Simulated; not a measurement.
**V_O (site 2) (+2) in a 80-atom cell of B2O3 (Cmc2_1)**

How does the lattice of B2O3 (Cmc2_1) respond to V_O (site 2) at charge +2, and which states lie at the filling edge? The model is a cell of 80 host atoms with 1 O taken out.

Program: an electronic-structure code. Level of theory: plane-wave PAW DFT, PBEsol; relaxation and single points of a defect supercell at fixed charge in a uniform background. Results are calculated unless marked as measured.

### 1. The structure

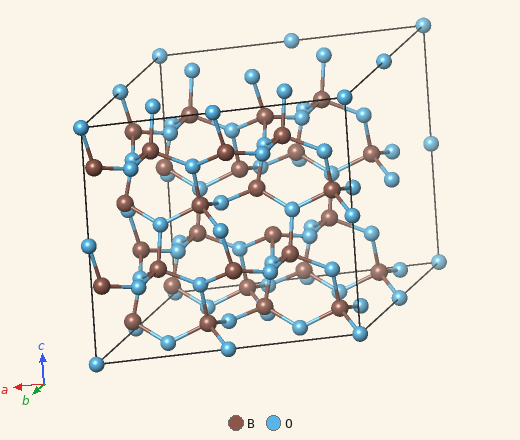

The starting structure, seen from a free direction (boron brown, oxygen blue). Bonds to atoms that aren't drawn are left out. Some periodic images of atoms are drawn too.

The cell holds 79 atoms: 32 B and 47 O. Cell: a = 9.090 Å, b = 9.090 Å, c = 8.269 Å, α = 90.0°, β = 90.0°, γ = 61.2°. It derives from B2O3 (space group Cmc2_1). Nearest the centre at fractional (0.540, 0.670, 0.459): B61 at 1.50 Å, B72 at 1.51 Å, B32 at 1.51 Å, O75 at 2.37 Å, O69 at 2.39 Å, O79 at 2.39 Å, O49 at 2.40 Å, O29 at 2.40 Å. The cell carries charge +2.

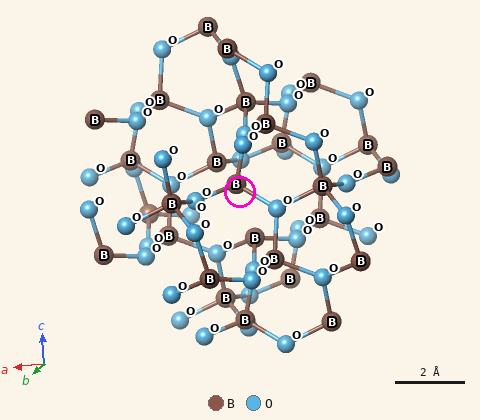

The atoms within 5 Å of the centre. A ring marks the centre wherever it is empty.

Structure file:

```xyz
79
Lattice="7.8261 -4.6243 0.0000 7.8261 4.6243 0.0000 0.0000 0.0000 8.2688" Properties=species:S:1:pos:R:3 pbc="T T T"
B     1.2924    0.7344    2.3471
B     6.5338   -0.7344    0.2799
B     1.2924   -0.7344    0.2799
B     6.5338    0.7344    2.3471
O     3.9131   -1.1800    2.0672
O     3.9131    1.1800    0.0000
O     6.1873   -0.6025    1.7307
O     1.6388    0.6025    3.7979
O     6.1873    0.6025    3.7979
O     1.6388   -0.6025    1.7307
B     1.2924    0.7344    6.4815
B     6.5338   -0.7344    4.4143
B     1.2924   -0.7344    4.4143
B     6.5338    0.7344    6.4815
O     3.9131   -1.1800    6.2017
O     3.9131    1.1800    4.1345
O     6.1873   -0.6025    5.8651
O     1.6388    0.6025    7.9323
O     6.1873    0.6025    7.9323
O     1.6388   -0.6025    5.8651
B     5.2055    3.0465    2.3471
B    10.4468    1.5777    0.2799
B     5.2055    1.5777    0.2799
B    10.4468    3.0465    2.3471
O     7.8261    1.1321    2.0672
O     7.8261    3.4922    0.0000
O    10.1004    1.7096    1.7307
O     5.5519    2.9146    3.7979
O    10.1004    2.9146    3.7979
O     5.5519    1.7096    1.7307
B     5.2055    3.0465    6.4815
B    10.4468    1.5777    4.4143
B     5.2055    1.5777    4.4143
B    10.4468    3.0465    6.4815
O     7.8261    1.1321    6.2017
O     7.8261    3.4922    4.1345
O    10.1004    1.7096    5.8651
O     5.5519    2.9146    7.9323
O    10.1004    2.9146    7.9323
O     5.5519    1.7096    5.8651
B     5.2055   -1.5777    2.3471
B    10.4468   -3.0465    0.2799
B     5.2055   -3.0465    0.2799
B    10.4468   -1.5777    2.3471
O     7.8261   -3.4922    2.0672
O     7.8261   -1.1321    0.0000
O    10.1004   -2.9146    1.7307
O     5.5519   -1.7096    3.7979
O    10.1004   -1.7096    3.7979
O     5.5519   -2.9146    1.7307
B     5.2055   -1.5777    6.4815
B    10.4468   -3.0465    4.4143
B     5.2055   -3.0465    4.4143
B    10.4468   -1.5777    6.4815
O     7.8261   -3.4922    6.2017
O     7.8261   -1.1321    4.1345
O    10.1004   -2.9146    5.8651
O     5.5519   -1.7096    7.9323
O    10.1004   -1.7096    7.9323
O     5.5519   -2.9146    5.8651
B     9.1185    0.7344    2.3471
B    14.3599   -0.7344    0.2799
B     9.1185   -0.7344    0.2799
B    14.3599    0.7344    2.3471
O    11.7392   -1.1800    2.0672
O    11.7392    1.1800    0.0000
O    14.0134   -0.6025    1.7307
O    14.0134    0.6025    3.7979
O     9.4650   -0.6025    1.7307
B     9.1185    0.7344    6.4815
B    14.3599   -0.7344    4.4143
B     9.1185   -0.7344    4.4143
B    14.3599    0.7344    6.4815
O    11.7392   -1.1800    6.2017
O    11.7392    1.1800    4.1345
O    14.0134   -0.6025    5.8651
O     9.4650    0.6025    7.9323
O    14.0134    0.6025    7.9323
O     9.4650   -0.6025    5.8651
```

Known beforehand: the electronic dielectric constant, (3.12, 2.97, 3.02), and the static one, (6.32, 6.24, 6.26), computed on the host (DFPT, PBEsol).

The cell's shortest repeat is 8.3 Å.

### 2. Geometry, PBEsol

Each atom starts 0.05 Å or so off its site in a random direction. Forces are taken at one point at (¼, ¼, ¼). The cell holds 2 electrons fewer than the neutral one, with a uniform background that keeps it neutral on the whole.

qp2.relax/input.yaml reads:

```yaml
crystal:
  lattice:
    - [3.91306826, -2.31212515, 0.0]
    - [3.91306826, 2.31212515, 0.0]
    - [0.0, 0.0, 4.13440522]
  atoms:
    - { symbol: B, position: [0.0063255, 0.32394845, 0.567691] }
    - { symbol: B, position: [0.9936745, 0.67605155, 0.067691] }
    - { symbol: B, position: [0.32394845, 0.0063255, 0.067691] }
    - { symbol: B, position: [0.67605155, 0.9936745, 0.567691] }
    - { symbol: O, position: [0.75518604, 0.24481396, 0.50001086] }
    - { symbol: O, position: [0.24481396, 0.75518604, 1.086e-05] }
    - { symbol: O, position: [0.92088681, 0.66030242, 0.41860456] }
    - { symbol: O, position: [0.07911319, 0.33969758, 0.91860456] }
    - { symbol: O, position: [0.66030242, 0.92088681, 0.91860456] }
    - { symbol: O, position: [0.33969758, 0.07911319, 0.41860456] }
  supercell: [2, 2, 2]
  defects: [{ vacancy: 67 }]
total_charge: 2
basis:
  ecutwfc: 420
  xc_grid: 2
hamiltonian:
  xc: pbesol
kpoints:
  mp_grid: { grid: [1, 1, 1], shift: [0.25, 0.25, 0.25] }
scf:
  occupations: { method: fixed }
  max_iter: 80
output:
  forces: true
  charged_corrections: { epsilon: [3.12, 2.97, 3.02], static_epsilon: [6.32, 6.24, 6.26] }
relax:
  f_tol: 0.01
  max_steps: 80
  random_displacement: { amplitude: 0.05, seed: 7656 }
checkpoint:
  write: "../qp2.relax.run"
  compress: false
  write_wavefunctions: true
  write_every: 100000
```

On the command line:

```bash
$ dft run input.yaml --threads 2 --pin off --max-ram 3768MiB --backend cpu --events-out ev --progress --plain --runs-dir out
```

Numbers of over 12 decimals in the logs are rounded to 6 here.

The program printed:

```text
[... repeated set-up lines and file paths are left out, and long positions are rounded to six places ...]
Engine: dft, aarch64-unknown-linux-gnu
Pseudopotentials: kind: paw
Pseudopotential: B, paw, valence charge 3, recommended cutoff 420 eV (normal), B.paw
Pseudopotential: O, paw, valence charge 6, recommended cutoff 420 eV (normal), O.paw
Functional definition: PBEsol
  exchange = pbesol_x
  correlation = pbesol_c
Crystal: 79 atoms, lattice volume = 598.497 Å³
Basis set: ecut = 420 eV, 11727 PW (Γ), exchange–correlation on 128×128×120 points (8 copies of the dense FFT grid, shifted against one another)
Bands: 267, of which v1, the nominal top of the filled ones, is band 188 counted from 1 (187 counted from 0)
Symmetry: 1 space group operations
k-points: 1
Non-local potential: B, projectors of the file, l = 0: 2, l = 1: 2, l = 2: 1
Non-local potential: O, projectors of the file, l = 0: 2, l = 1: 2, l = 2: 1
PAW form: soft (Blöchl's): semilocal exchange-correlation on the pseudo side does not see the compensation charge
PAW frozen core: B, regenerated for the run's functional, and the local potential with it (the file was generated under x = pbe(κ = 0.804, μ = 0.219515), c = pbe(β = 0.066725))
PAW frozen core: O, regenerated for the run's functional, and the local potential with it (the file was generated under x = pbe(κ = 0.804, μ = 0.219515), c = pbe(β = 0.066725))
PAW one-centre angular grid: B, 110 points (default); XC on 64 Gauss nodes
PAW one-centre angular grid: O, 110 points (default); XC on 64 Gauss nodes
Initial density: superposition of atomic densities (neutral atoms scaled as one to the charged cell's electrons: chi_scale 0, normalization atom), corrected by the library's trained network
Initial wavefunctions: pseudopotential atomic-orbital guess
Functional: x = pbesol(κ = 0.804, μ = 0.123457), c = pbesol(β = 0.046)
SCF iter   1: F=—  HF=-31324.998019 eV  |F-HF|=—  |Δ(HF+E_count)|=         —  Δρ=1.39e-2  dr2=4.20e0  ethr=1.77e-3  ⟨swp⟩=5.0  Hψ=869  notcnv=0  defer=77
preconditioner: auto → Resta (q_TF=auto, 2.525 Å⁻¹)  ε∞=3.4  [insulator: Δε(μ)=1.051 eV  Ē_g=19.132 eV  n_scr=158 (ndim 8)  ℏωp=29.4 eV  f_vac=0.042  ε∞_Penn≈3.4]
SCF iter   2: F=—  HF=-31324.122147 eV  |F-HF|=—  |Δ(HF+E_count)|=   8.76e-1  Δρ=1.94e-2  dr2=3.82e0  ethr=1.12e-3  ⟨swp⟩=3.0  Hψ=280  notcnv=0  defer=77
SCF iter   3: F=—  HF=-31324.329190 eV  |F-HF|=—  |Δ(HF+E_count)|=   2.07e-1  Δρ=1.16e-2  dr2=1.74e0  ethr=1.02e-3  ⟨swp⟩=2.0  Hψ=341  notcnv=0  defer=77
SCF iter   4: F=—  HF=-31324.146634 eV  |F-HF|=—  |Δ(HF+E_count)|=   1.83e-1  Δρ=8.73e-3  dr2=1.01e0  ethr=4.64e-4  ⟨swp⟩=2.0  Hψ=277  notcnv=0  defer=77
SCF iter   5: F=—  HF=-31324.011030 eV  |F-HF|=—  |Δ(HF+E_count)|=   1.36e-1  Δρ=5.16e-3  dr2=2.26e-1  ethr=2.67e-4  ⟨swp⟩=2.0  Hψ=194  notcnv=0  defer=77
SCF iter   6: F=—  HF=-31324.006910 eV  |F-HF|=—  |Δ(HF+E_count)|=   4.12e-3  Δρ=4.30e-3  dr2=1.97e-1  ethr=6.02e-5  ⟨swp⟩=2.0  Hψ=340  notcnv=0  defer=77
SCF iter   7: F=—  HF=-31323.993584 eV  |F-HF|=—  |Δ(HF+E_count)|=   1.33e-2  Δρ=2.30e-3  dr2=7.44e-2  ethr=5.24e-5  ⟨swp⟩=2.0  Hψ=193  notcnv=0  defer=76
SCF iter   8: F=—  HF=-31323.990185 eV  |F-HF|=—  |Δ(HF+E_count)|=   3.40e-3  Δρ=1.48e-3  dr2=1.86e-2  ethr=1.98e-5  ⟨swp⟩=2.0  Hψ=193  notcnv=0  defer=77
SCF iter   9: F=—  HF=-31323.989010 eV  |F-HF|=—  |Δ(HF+E_count)|=   1.18e-3  Δρ=4.16e-4  dr2=1.78e-3  ethr=4.94e-6  ⟨swp⟩=1.0  Hψ=275  notcnv=0  defer=76
SCF iter  10: F=—  HF=-31323.989442 eV  |F-HF|=—  |Δ(HF+E_count)|=   4.32e-4  Δρ=2.23e-4  dr2=7.48e-4  ethr=4.74e-7  ⟨swp⟩=2.0  Hψ=334  notcnv=0  defer=76
SCF iter  11: F=—  HF=-31323.989417 eV  |F-HF|=—  |Δ(HF+E_count)|=   2.51e-5  Δρ=8.10e-5  dr2=4.74e-5  ethr=1.99e-7  ⟨swp⟩=1.0  Hψ=192  notcnv=0  defer=76
SCF iter  12: F=—  HF=-31323.989414 eV  |F-HF|=—  |Δ(HF+E_count)|=   2.86e-6  Δρ=3.21e-5  dr2=5.75e-6  ethr=1.26e-8  ⟨swp⟩=2.0  Hψ=337  notcnv=0  defer=76
SCF iter  13: F=—  HF=-31323.989414 eV  |F-HF|=—  |Δ(HF+E_count)|=   2.19e-7  Δρ=1.76e-5  dr2=3.03e-6  ethr=6.65e-10  ⟨swp⟩=4.0  Hψ=665  notcnv=0
SCF iter  14: F=—  HF=-31323.989414 eV  |F-HF|=—  |Δ(HF+E_count)|=   2.30e-7  Δρ=2.15e-5  dr2=6.16e-6  ethr=6.65e-10  ⟨swp⟩=3.0  Hψ=591  notcnv=0
SCF iter  15: F=-31323.989413 eV  HF=-31323.989414 eV  |F-HF|=1.03e-7  |Δ(HF+E_count)|=   1.57e-7  Δρ=4.85e-6  dr2=1.52e-7  ethr=6.65e-10  ⟨swp⟩=2.0  Hψ=606  notcnv=0
SCF 1 converged in 15 iterations: F = -31323.989413 eV  dr2 = 1.52e-7
  greatest PAW one-centre occupation: 0.870 electrons in one spin orbital (limit 2), on the O atom at site 24 (counted from 0), in its partial waves of l = 0
relax step   1: F+E_penalty+E_count = -31323.98941347 eV  Δ(F+E_penalty+E_count) = +0.000e0 eV  max|allowed force component| = 4.323e0 eV/Å  Δτ_max = 0.0000 Å  (15 SCF iters, dr2 threshold 2.50e-6 eV, accepted)
[... the SCF cycles and remarks between the steps are left out from here to the last step ...]
relax step   2: F+E_penalty+E_count = -31328.04499612 eV  Δ(F+E_penalty+E_count) = -4.056e0 eV  max|allowed force component| = 4.329e0 eV/Å  Δτ_max = 0.1532 Å  (6 SCF iters, dr2 threshold 1.00e-4 eV, accepted)
relax step   3: F+E_penalty+E_count = -31331.05900526 eV  Δ(F+E_penalty+E_count) = -3.014e0 eV  max|allowed force component| = 1.255e0 eV/Å  Δτ_max = 0.1923 Å  (6 SCF iters, dr2 threshold 1.00e-4 eV, accepted)
relax step   4: F+E_penalty+E_count = -31331.53396150 eV  Δ(F+E_penalty+E_count) = -4.750e-1 eV  max|allowed force component| = 3.494e-1 eV/Å  Δτ_max = 0.2000 Å  (6 SCF iters, dr2 threshold 1.00e-4 eV, accepted)
relax step   5: F+E_penalty+E_count = -31331.58046504 eV  Δ(F+E_penalty+E_count) = -4.650e-2 eV  max|allowed force component| = 2.106e-1 eV/Å  Δτ_max = 0.1004 Å  (6 SCF iters, dr2 threshold 9.46e-6 eV, accepted)
relax step   6: F+E_penalty+E_count = -31331.58717174 eV  Δ(F+E_penalty+E_count) = -6.707e-3 eV  max|allowed force component| = 7.832e-2 eV/Å  Δτ_max = 0.0390 Å  (5 SCF iters, dr2 threshold 3.44e-6 eV, accepted)
relax step   7: F+E_penalty+E_count = -31331.58994235 eV  Δ(F+E_penalty+E_count) = -2.771e-3 eV  max|allowed force component| = 1.364e-2 eV/Å  Δτ_max = 0.0127 Å  (5 SCF iters, dr2 threshold 8.49e-7 eV, accepted)
SCF iter   1: F=—  HF=-31331.589500 eV  |F-HF|=—  |Δ(HF+E_count)|=         —  Δρ=2.20e-4  dr2=1.13e-4  ethr=3.53e-7  ⟨swp⟩=4.0  Hψ=523  notcnv=0  defer=77
SCF iter   2: F=—  HF=-31331.589472 eV  |F-HF|=—  |Δ(HF+E_count)|=   2.79e-5  Δρ=1.14e-4  dr2=2.96e-5  ethr=3.01e-8  ⟨swp⟩=3.0  Hψ=408  notcnv=0  defer=75
SCF iter   3: F=—  HF=-31331.590018 eV  |F-HF|=—  |Δ(HF+E_count)|=   5.46e-4  Δρ=2.40e-5  dr2=2.12e-6  ethr=7.89e-9  ⟨swp⟩=2.0  Hψ=333  notcnv=0  defer=75
SCF iter   4: F=—  HF=-31331.590017 eV  |F-HF|=—  |Δ(HF+E_count)|=   4.88e-7  Δρ=6.02e-6  dr2=1.12e-7  ethr=5.64e-10  ⟨swp⟩=2.0  Hψ=358  notcnv=0  defer=75
SCF iter   5: F=-31331.590017 eV  HF=-31331.590017 eV  |F-HF|=3.48e-9  |Δ(HF+E_count)|=   2.23e-8  Δρ=1.54e-6  dr2=1.14e-8  ethr=2.66e-11  ⟨swp⟩=4.0  Hψ=672  notcnv=0
SCF 8 converged in 5 iterations: F = -31331.590017 eV  dr2 = 1.14e-8
relax step   8: F+E_penalty+E_count = -31331.59001733 eV  Δ(F+E_penalty+E_count) = -7.498e-5 eV  max|allowed force component| = 2.459e-3 eV/Å  Δτ_max = 0.0014 Å  (5 SCF iters, accepted)
NSCF: frozen V_eff on 1 k-points
the band table was solved once a step of the walk had ended and its energy, with any forces and stress, was formed, with the checks that follow a solve (1377 applications of the Hamiltonian). They found nothing against the state; [...]
SCF converged after 5 iterations
Free energy (F): -31331.590017 eV
Harris-Foulkes:  -31331.590017 eV  (|F-HF|=3.48e-9)
Internal energy: -31331.590017 eV  (E = F + TS)
E sigma→0 (E₀):  -31331.590017 eV
Fermi energy:    5.618110 eV
--- Per-component energies (eV) ---
  E_band       = -960.240259
  E_kinetic    = 9875.320198
  E_local      = -19560.784477  (includes V_loc(G=0)·N_el)
  E_nonlocal   = 2637.835852
  E_hartree    = 6741.303874
  E_xc         = -4416.239342
  E_vxc        = -5574.460476  (∫ρ·V_xc dr)
  E_paw        = -9623.030604  (= ΣΔE_a)
  E_vpaw       = -1820.880674  (= ΣTr[D̂ρ^β])
  E_aug_tail   = 0.120857  (compensation charges beyond the density's cutoff)
  E_ewald      = -16988.245657
  E_core_change = 2.129282  (= ΣΔE_core)
  E_smearing   = -0.000000  (= −TS)
  E_closure    = 0.000000  (closes the sum)
  E_deformation_potential = 30.084076  (in the stress; not in F)
  Σ components = -31331.590017   (vs F -31331.590017, Δ=0.00e0)
--- Forces (eV/Å), atoms counted from 1 ---
  atom   1  B      0.00029835    -0.00118702    -0.00015039
  atom   2  B     -0.00012060     0.00075353     0.00073507
  [... 24 atoms left out ...]
  atom  27  O      0.00059678    -0.00044652     0.00011188
  [... 1 atom left out ...]
  atom  29  O     -0.00121943     0.00109720    -0.00065596
  [... 2 atoms left out ...]
  atom  32  B      0.00000229    -0.00205834    -0.00088797
  [... 16 atoms left out ...]
  atom  49  O      0.00048210     0.00047499     0.00130245
  [... 6 atoms left out ...]
  atom  56  O      0.00101194    -0.00003854     0.00080388
  [... 4 atoms left out ...]
  atom  61  B      0.00029661     0.00245841    -0.00030765
  [... 7 atoms left out ...]
  atom  69  O      0.00031686    -0.00011348    -0.00007276
  [... 2 atoms left out ...]
  atom  72  B      0.00058753    -0.00064152    -0.00026793
  [... 2 atoms left out ...]
  atom  75  O      0.00173183    -0.00119816    -0.00042174
  [... 3 atoms left out ...]
  atom  79  O     -0.00049215    -0.00110691    -0.00132690
  max |Σ_I F_I| component: 5.24e-5 eV/Å
--- Charged-cell corrections in eV (Makov–Payne, q = +2.000 e, ε = [6.320, 6.240, 6.260]) ---
  F (periodic)     = -31331.590017  (uncorrected; the corrections below are reported, never added to it)
  E_corr1          = +1.557957  (monopole, q²α_M/2ε̄L, of the cell on which ε is isotropic)
  F Makov-Payne    = -31330.032060  (F + E_corr1; no measured alignment; for a localised charge, not one spread in a band: unchecked)
  no potential alignment in this run, which stands beside a crystal: run the host's input off dft write-host-input, and read the two finished runs by dft place-levels (neither reads a slab, a wire or a sheet, whose cell leaves a vacuum)
--- Band table (eV) ---
  k-point 0: bands = ["-16.2646", "-15.9621", "-15.6964", "-15.5557", [... 259 left out ...] "19.0696", "19.1565", "19.1738", "19.2427"]
--- Relaxed structure (8 steps of the walk, 8 accepted, 0 SCFs on fresh bases) ---
  F+E_penalty+E_count = -31331.59001733 eV   max|allowed force component| = 2.459e-3 eV/Å
  atoms:
    - { symbol: B, position: [0.003607, 0.161403, 0.286108] }
    - { symbol: B, position: [0.494925, 0.338907, 0.030392] }
    [... 24 atoms left out ...]
    - { symbol: O, position: [0.463721, 0.827226, 0.206432] }
    [... 1 atom left out ...]
    - { symbol: O, position: [0.332612, 0.954020, 0.461630] }
    [... 2 atoms left out ...]
    - { symbol: B, position: [0.477669, 0.892579, 0.558136] }
    [... 16 atoms left out ...]
    - { symbol: O, position: [0.828385, 0.456155, 0.462607] }
    [... 6 atoms left out ...]
    - { symbol: O, position: [0.607894, 0.391699, 0.493310] }
    [... 4 atoms left out ...]
    - { symbol: B, position: [0.493869, 0.660989, 0.237422] }
    [... 7 atoms left out ...]
    - { symbol: O, position: [0.664396, 0.537013, 0.206918] }
    [... 2 atoms left out ...]
    - { symbol: B, position: [0.695610, 0.456701, 0.554981] }
    [... 2 atoms left out ...]
    - { symbol: O, position: [0.618310, 0.882843, 0.502106] }
    [... 3 atoms left out ...]
    - { symbol: O, position: [0.673158, 0.535118, 0.707171] }
```

Wall time 86 s (2 threads of Arm Neoverse V2, shared host); peak memory 1.2 GiB; 2.8 min of CPU time.

Step by step:

```tsv
step	energy less that of the first step (eV)	largest force component (eV/Å)
1	0.0000	4.3235
2	-4.0556	4.3294
3	-7.0696	1.2549
4	-7.5445	0.3494
5	-7.5911	0.2106
6	-7.5978	0.0783
7	-7.6005	0.0136
8	-7.6006	0.0025
```

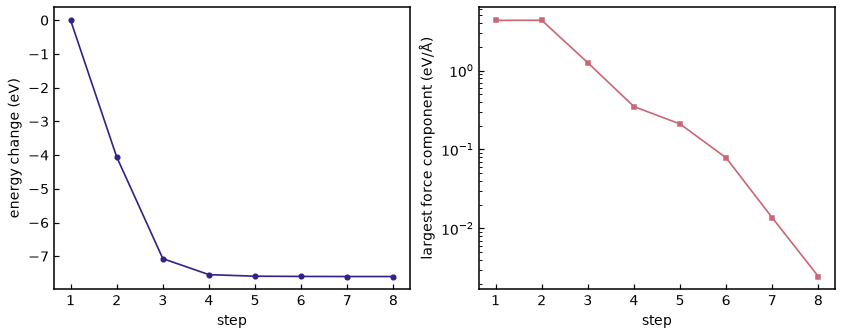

Energy and largest force along the relaxation.

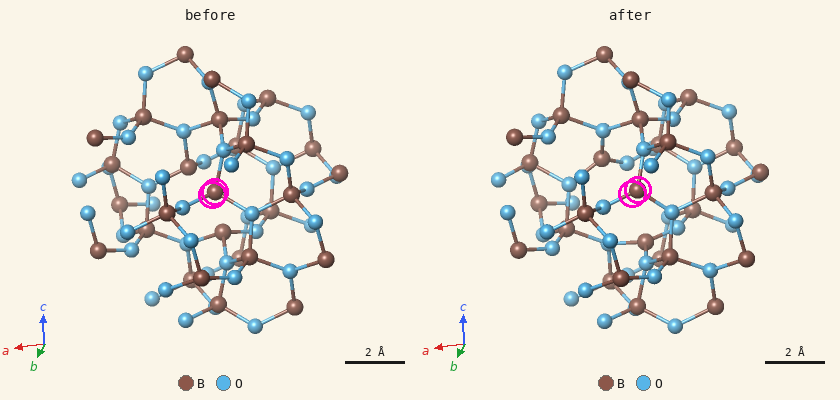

Before and after: the atoms that start within 5 Å of the centre. B32, which moves most, is ringed if it is among them. A ring with no atom in it marks the empty centre.

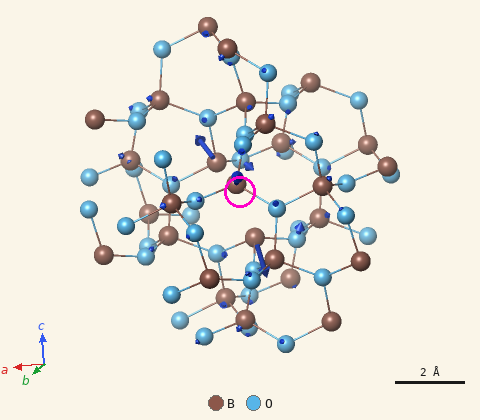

Displacements in the relaxation from the typed sites near the centre, exaggerated, the mean shift taken out; the longest in the cell stands for 0.48 Å. A ring marks the centre wherever it is empty.

The atoms that moved most (Å, from the sites as typed, ahead of the random displacement, the mean shift of all atoms taken out):

```tsv
atom	dx	dy	dz	length
B32	0.276	0.337	0.199	0.479
B72	-0.101	-0.374	0.173	0.424
B61	-0.081	0.035	-0.386	0.396
O25	-0.001	0.057	0.134	0.145
O56	-0.004	0.129	-0.057	0.141
B63	-0.014	-0.046	-0.067	0.083
O15	-0.017	-0.039	-0.069	0.081
B22	0.049	-0.013	-0.056	0.075
```

The largest force component ends at 0.0025 eV/Å, within the tolerance of 0.01 eV/Å. The energy fell by 7.60 eV, counted from the randomly displaced start.

The atoms nearest to the centre after the run:

```tsv
atom	distance (Å)
B61	1.891
B72	1.934
B32	1.996
O56	2.311
O29	2.350
O25	2.362
O75	2.392
O79	2.396
O49	2.397
O69	2.404
O27	2.438
O37	2.451
```

(Part 1 of 2 ends here.)

[Logs are printed without paths, hosts, clocks, repeated set-up lines and the standing remarks that a program may print on its own settings, such as how far it seeks lower states.]

[Hosts, paths, dates, database ids (printed as entryN), source tags and the programs' standing remarks are cut or masked in the printed files.]

[A defect's name tells the site on which it was built; relaxed atoms can leave that site.]

[For some hosts the program warned that the k-mesh of the response run may be too coarse for force constants and the static dielectric constant; such warnings are not shown here.]
